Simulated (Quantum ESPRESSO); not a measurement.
# SiC (Moissanite 3C): zone-centre phonons

Which modes does SiC (Moissanite 3C) have at the zone centre?

Main program and level: Quantum ESPRESSO 7.5; DFT LDA, scalar-relativistic, plane waves, PseudoDojo norm-conserving pseudopotentials.

**Measured values to reproduce.**

For SiC, 3C polytype (zincblende) (single crystals from silicon oxide and carbon black reaction at 2800 K, annealed in air), “On melting of silicon carbide under pressure” (2012, arxiv:1210.3244) quotes earlier work: lattice constant a (a of cubic 3C-SiC starting crystals) 4.357 Å [Starting-material characterisation; no method, uncertainty or temperature given].

“Infrared properties of SiC particles” (1999, arxiv:astro-ph/9903031) quotes from earlier work for SiC, 3C (beta, cubic zinc blende) (literature average; scatter up to 0.2): ε∞ (high-frequency dielectric constant) 6.49 [average of published experimental values; polytype label garbled in the row, 3C inferred …].

For SiC, beta-SiC (3C, zinc blende) (near-stoichiometric polycrystalline SiC fibers (Hi-S, SA, Sylramic; C/Si below 1.1), cross sections, 300 K), “Non-Destructive Mechanical Characterization of Sic Fibers by Raman Spectroscopy” (2007, arxiv:cond-mat/0701342) gives, by micro-Raman backscattering, 514.5 nm: Raman mode (TO at Gamma (degenerate TO1/TO2), approximate peak position) about 796 cm⁻¹ [polymer-derived SiC fibers with excess carbon and stacking disorder; satellite line near …].

“Optical properties of silicon carbide for astrophysical applications I. New laboratory infrared reflectance spectra and optical constants” (2008, arxiv:0803.1210) reports for SiC, 3C (zinc blende), by FTIR reflectance, classical dispersion analysis (high-purity CVD 3C-SiC wafer, 292 K): infrared mode (TO at Gamma) about 797.5 cm⁻¹ [TO position from reflectance band and dispersion fit; imperfect surface polish].

### Step 1. The starting structure

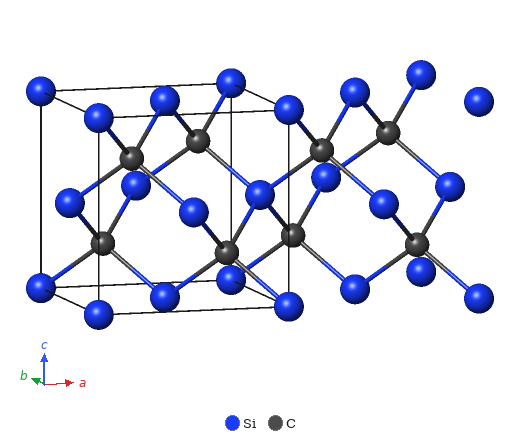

Start, viewed slightly off an axis; silicon blue, carbon dark grey. 2×1×1 cells are drawn. This picture shows the conventional cell, with its axes. Bonds to atoms that aren't drawn are left out. Some periodic images of atoms are drawn too.

### Step 2. A probe with smearing

Before anything dear is run, a loose run with smearing shows whether this is a metal and how far the cell is from rest.

probe.in

```
 &control
    calculation='scf',
    prefix='x',
    outdir='./tmp',
    pseudo_dir='./pseudo',
    tprnfor=.true.,
    tstress=.true.,
    verbosity='high',
 /
 &system
    ibrav=0,
    nat=2,
    ntyp=2,
    ecutwfc=90.0,
    occupations='smearing',
    smearing='gaussian',
    degauss=0.01,
 /
 &electrons
    conv_thr=1.0d-07,
    mixing_beta=0.7,
    electron_maxstep=100,
 /
ATOMIC_SPECIES
 Si     28.0850  Si.upf
 C      12.0110  C.upf
CELL_PARAMETERS angstrom
    -2.179000000    0.000000000    2.179000000
     0.000000000    2.179000000    2.179000000
    -2.179000000    2.179000000    0.000000000
ATOMIC_POSITIONS crystal
 Si     0.000000000   0.000000000   0.000000000
 C      0.250000000   0.250000000   0.250000000
K_POINTS automatic
 8 8 8 0 0 0
```

The run is started by

```sh
OMP_NUM_THREADS=1 mpirun -n 4 pw.x -nk 4 -in probe.in > probe.out
```

Output:

```text
[banners, grids, parts of the stress and lines that vanish by symmetry left out]
Program PWSCF v.7.5
     Message from routine setup:
     using ibrav=0 with symmetry is DISCOURAGED, use correct ibrav instead
[...]
kinetic-energy cutoff     =      90.0000  Ry
     charge density cutoff     =     360.0000  Ry
     scf convergence threshold =      1.0E-07
[...]
Exchange-correlation= SLA  PW   NOGX NOGC
                           (   1   4   0   0   0   0   0)
[...]
24 Sym. Ops. (no inversion) found
[...]
(     0          1          0      )
                  (     0          0          1      )
[...]
(  0.0000000  1.0000000  0.0000000 )
                  ( -0.0000000 -0.0000000  1.0000000 )
[...]
(     1          0         -1      )
                  (     0          0         -1      )
[...]
(  0.0000000  1.0000000  0.0000000 )
[...]
(    -1          0          1      )
                  (    -1          0          0      )
[...]
( -0.0000000 -0.0000000  1.0000000 )
                  (  0.0000000 -1.0000000 -0.0000000 )
[...]
number of k points=    29  Gaussian smearing, width (Ry)=  0.0100
[...]
End of self-consistent calculation
[...]
the Fermi energy is     9.9917 ev
!    total energy              =     -20.63322436 Ry
[...]
convergence has been achieved in   8 iterations
[...]
atom    1 type  1   force =     0.00000000    0.00000000   -0.00000000
     atom    2 type  2   force =    -0.00000000   -0.00000000    0.00000000
[...]
Total force =     0.000000     Total SCF correction =     0.000000
[...]
total   stress  (Ry/bohr**3)                   (kbar)     P=      -48.87
[...]
XML data file, charge density, pseudopotentials, collected wavefunctions

   JOB DONE.
```

Run time: 2.9 s. Hardware: 4 MPI ranks of Arm Neoverse V1, shared host; 11 s of CPU time.

This step gave:

```yaml
volume_per_atom: 10.35 Å³
pressure: -4.887 GPa
gap_on_the_k_mesh: 1.328 eV
```

A gap of 1.3 eV opens on this mesh, so the crystal is taken as an insulator; the start stands at -4.9 GPa.

### Step 3. Relaxing the cell and atoms

The relaxation runs at a cutoff a fifth above that of the response, since stress converges more slowly with the basis than frequencies do. Forces and stress are brought to rest with tight thresholds.

relax.in

```
 &control
    calculation='vc-relax',
    prefix='x',
    outdir='./tmp',
    pseudo_dir='./pseudo',
    tprnfor=.true.,
    tstress=.true.,
    forc_conv_thr=2.0d-05,
    etot_conv_thr=1.0d-07,
    nstep=40,
 /
 &system
    ibrav=0,
    nat=2,
    ntyp=2,
    ecutwfc=108,
    occupations='fixed',
    nbnd=6,
 /
 &electrons
    conv_thr=1.0d-11,
    mixing_beta=0.7,
    electron_maxstep=100,
 /
 &ions
 /
 &cell
    press_conv_thr=0.2,
 /
ATOMIC_SPECIES
 Si     28.0850  Si.upf
 C      12.0110  C.upf
CELL_PARAMETERS angstrom
    -2.179000000    0.000000000    2.179000000
     0.000000000    2.179000000    2.179000000
    -2.179000000    2.179000000    0.000000000
ATOMIC_POSITIONS crystal
 Si     0.000000000   0.000000000   0.000000000
 C      0.250000000   0.250000000   0.250000000
K_POINTS automatic
 10 10 10 0 0 0
```

The run is started by

```sh
OMP_NUM_THREADS=1 mpirun -n 4 pw.x -nk 4 -in relax.in > relax.out
```

Output:

```text
[banners, grids, parts of the stress and lines that vanish by symmetry left out]
[banner, memory and clock lines left out]
Program PWSCF v.7.5

[...]
kinetic-energy cutoff     =     108.0000  Ry
     charge density cutoff     =     432.0000  Ry
     scf convergence threshold =      1.0E-11
[...]
energy convergence thresh.=      1.0E-07
     force convergence thresh. =      2.0E-05
     press convergence thresh. =      2.0E-01
     Exchange-correlation= SLA  PW   NOGX NOGC
                           (   1   4   0   0   0   0   0)
[...]
24 Sym. Ops. (no inversion) found
[...]
number of k points=    47
[...]
End of self-consistent calculation
[...]
highest occupied, lowest unoccupied level (ev):     9.2524   10.5812
!    total energy              =     -20.63331281 Ry
[...]
convergence has been achieved in  20 iterations
[...]
atom    1 type  1   force =     0.00000000    0.00000000    0.00000000
     atom    2 type  2   force =    -0.00000000   -0.00000000    0.00000000
     Total force =     0.000000     Total SCF correction =     0.000000
[...]
total   stress  (Ry/bohr**3)                   (kbar)     P=      -49.01
[...]
number of bfgs steps    =   0
[...]
CELL_PARAMETERS (angstrom)
[...]
ATOMIC_POSITIONS (crystal)
Si               0.0000000000        0.0000000000        0.0000000000
C                0.2500000000        0.2500000000        0.2500000000
[...]
New effective cutoffs (rho, wfc):  438.01  109.81
[...]
End of self-consistent calculation
[...]
highest occupied, lowest unoccupied level (ev):     9.5690   10.8774
!    total energy              =     -20.63383038 Ry
[...]
convergence has been achieved in  10 iterations
[...]
atom    1 type  1   force =     0.00000000    0.00000000    0.00000000
     atom    2 type  2   force =    -0.00000000   -0.00000000   -0.00000000
     Total force =     0.000000     Total SCF correction =     0.000000
[...]
total   stress  (Ry/bohr**3)                   (kbar)     P=        6.13
[...]
number of bfgs steps    =   1
[...]
CELL_PARAMETERS (angstrom)
[...]
ATOMIC_POSITIONS (crystal)
Si               0.0000000000        0.0000000000       -0.0000000000
C                0.2500000000        0.2500000000        0.2500000000
[...]
New effective cutoffs (rho, wfc):  437.21  109.61
[...]
End of self-consistent calculation
[...]
highest occupied, lowest unoccupied level (ev):     9.5339   10.8446
!    total energy              =     -20.63383795 Ry
[...]
convergence has been achieved in  10 iterations
[...]
atom    1 type  1   force =    -0.00000000    0.00000000   -0.00000000
     atom    2 type  2   force =     0.00000000   -0.00000000    0.00000000
     Total force =     0.000000     Total SCF correction =     0.000000
[...]
total   stress  (Ry/bohr**3)                   (kbar)     P=       -0.20
[...]
number of bfgs steps    =   2
[...]
small trust_radius: resetting bfgs history
[...]
CELL_PARAMETERS (angstrom)
[...]
ATOMIC_POSITIONS (crystal)
Si               0.0000000000        0.0000000000       -0.0000000000
C                0.2500000000        0.2500000000        0.2500000000
[...]
New effective cutoffs (rho, wfc):  437.23  109.62
[...]
End of self-consistent calculation
[...]
highest occupied, lowest unoccupied level (ev):     9.5352   10.8458
!    total energy              =     -20.63383795 Ry
[...]
convergence has been achieved in   7 iterations
[...]
atom    1 type  1   force =    -0.00000000   -0.00000000    0.00000000
     atom    2 type  2   force =    -0.00000000   -0.00000000    0.00000000
     Total force =     0.000000     Total SCF correction =     0.000000
[...]
total   stress  (Ry/bohr**3)                   (kbar)     P=        0.03
[...]
bfgs converged in   4 scf cycles and   3 bfgs steps
[...]
End of BFGS Geometry Optimization
     Final enthalpy           =     -20.6338379547 Ry
     File ./tmp/x.bfgs deleted, as requested
[...]
CELL_PARAMETERS (angstrom)
[...]
ATOMIC_POSITIONS (crystal)
Si               0.0000000000        0.0000000000       -0.0000000000
C                0.2500000000        0.2500000000        0.2500000000
[...]
Final scf calculation at the relaxed structure.
[...]
kinetic-energy cutoff     =     108.0000  Ry
     charge density cutoff     =     432.0000  Ry
     scf convergence threshold =      1.0E-13
[...]
press convergence thresh. =      2.0E-01
     Exchange-correlation= SLA  PW   NOGX NOGC
                           (   1   4   0   0   0   0   0)
[...]
24 Sym. Ops. (no inversion) found
[...]
number of k points=    47
[...]
c_bands:  2 eigenvalues not converged
     c_bands:  1 eigenvalues not converged
     c_bands:  1 eigenvalues not converged
[...]
c_bands:  1 eigenvalues not converged
[...]
End of self-consistent calculation
[...]
highest occupied, lowest unoccupied level (ev):     9.5352   10.8458
!    total energy              =     -20.63383593 Ry
[...]
convergence has been achieved in  16 iterations
[...]
atom    1 type  1   force =    -0.00000000   -0.00000000    0.00000000
     atom    2 type  2   force =     0.00000000    0.00000000   -0.00000000
     Total force =     0.000000     Total SCF correction =     0.000000
[...]
total   stress  (Ry/bohr**3)                   (kbar)     P=        0.04
[...]
XML data file, charge density, pseudopotentials, collected wavefunctions
```

Elapsed: 24 s, on 4 MPI ranks.

Step by step:

| step | energy less that of the first step (eV) | largest force (eV/Å) | pressure (GPa) | volume (Å³) |
| --- | --- | --- | --- | --- |
| 1 | 0.0000 | 0.0000 | -4.90 | 20.69 |
| 2 | -0.0070 | 0.0000 | 0.61 | 20.18 |
| 3 | -0.0071 | 0.0000 | -0.02 | 20.23 |
| 4 | -0.0071 | 0.0000 | 0.00 | 20.23 |
| 5 | -0.0071 | 0.0000 | 0.00 | 20.23 |

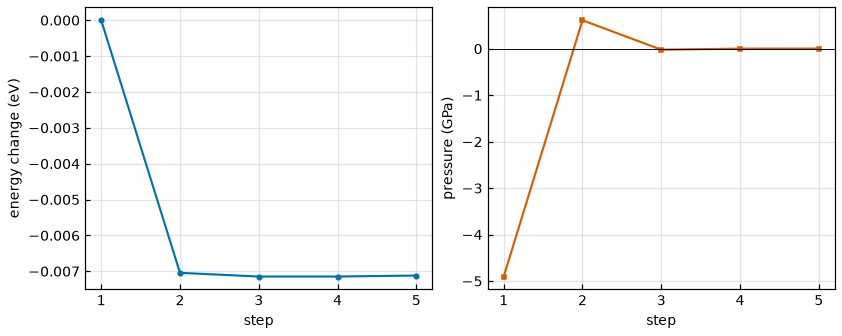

Energy and pressure along the relaxation.

| conventional cell, symmetrised | before | after | change |
| --- | --- | --- | --- |
| a (Å) | 4.358 | 4.326 | -0.7 % |
| b (Å) | 4.358 | 4.326 | -0.7 % |
| c (Å) | 4.358 | 4.326 | -0.7 % |
| volume (Å³/atom) | 10.35 | 10.12 | -2.2 % |

The relaxed structure:

```xyz
2
Lattice="-2.1628 0.0000 2.1628 0.0000 2.1628 2.1628 -2.1628 2.1628 0.0000" Properties=species:S:1:pos:R:3 pbc="T T T"
Si    0.0000    0.0000    0.0000
C    -1.0814    1.0814    1.0814
```

The last row of the table of steps is pw.x's closing run on a basis chosen anew for the final cell, so its energy can jump.

Read from the output:

```
volume per atom   : 10.12 Å³
pressure          : 0.004 GPa
gap on the k-mesh : 1.311 eV
```

The volume changes by -2.2 % from the cell with which this run began.

### Step 4. Self-consistent run for the response

The response is built on this ground state, so it is converged far tighter than an energy would need. With a gap, occupations are fixed, which also allows the response to an electric field.

scf.in

```
 &control
    calculation='scf',
    prefix='x',
    outdir='./tmp',
    pseudo_dir='./pseudo',
    tprnfor=.true.,
    tstress=.true.,
 /
 &system
    ibrav=0,
    nat=2,
    ntyp=2,
    ecutwfc=90.0,
    occupations='fixed',
    nbnd=6,
 /
 &electrons
    conv_thr=1.0d-12,
    mixing_beta=0.7,
    electron_maxstep=100,
 /
ATOMIC_SPECIES
 Si     28.0850  Si.upf
 C      12.0110  C.upf
CELL_PARAMETERS angstrom
    -2.162766515    0.000000000    2.162766515
     0.000000000    2.162766515    2.162766515
    -2.162766515    2.162766515    0.000000000
ATOMIC_POSITIONS crystal
 Si     0.000000000   0.000000000   0.000000000
 C      0.250000000   0.250000000   0.250000000
K_POINTS automatic
 12 12 12 0 0 0
```

The run is started by

```sh
OMP_NUM_THREADS=1 mpirun -n 4 pw.x -nk 4 -in scf.in > scf.out
```

Output:

```text
[banners, grids, parts of the stress and lines that vanish by symmetry left out]
[banner, memory and clock lines left out]
Program PWSCF v.7.5

[...]
kinetic-energy cutoff     =      90.0000  Ry
     charge density cutoff     =     360.0000  Ry
     scf convergence threshold =      1.0E-12
[...]
Exchange-correlation= SLA  PW   NOGX NOGC
                           (   1   4   0   0   0   0   0)
[...]
24 Sym. Ops. (no inversion) found
[...]
number of k points=    72
[...]
c_bands:  1 eigenvalues not converged
[...]
End of self-consistent calculation
[...]
highest occupied, lowest unoccupied level (ev):     9.5350   10.8458
!    total energy              =     -20.63383628 Ry
[...]
convergence has been achieved in  21 iterations
[...]
atom    1 type  1   force =    -0.00000000    0.00000000   -0.00000000
     atom    2 type  2   force =     0.00000000   -0.00000000    0.00000000
     Total force =     0.000000     Total SCF correction =     0.000000
[...]
total   stress  (Ry/bohr**3)                   (kbar)     P=        0.06
[...]
XML data file, charge density, pseudopotentials, collected wavefunctions
```

Elapsed: 9.4 s, on 4 MPI ranks.

This step gave:

- pressure: 0.006000 GPa

The cell stands at 0.0060 GPa, close enough for phonons.

(Continued in part 2 of 2.)

[Host names and launcher messages were left out of these logs when they were recorded.]

[Logs are printed without paths, hosts, clocks, repeated set-up lines and the standing remarks that a program may print on its own settings, such as how far it seeks lower states.]

[Hosts, paths, dates, database ids (printed as entryN), source tags and the programs' standing remarks are cut or masked in the printed files.]
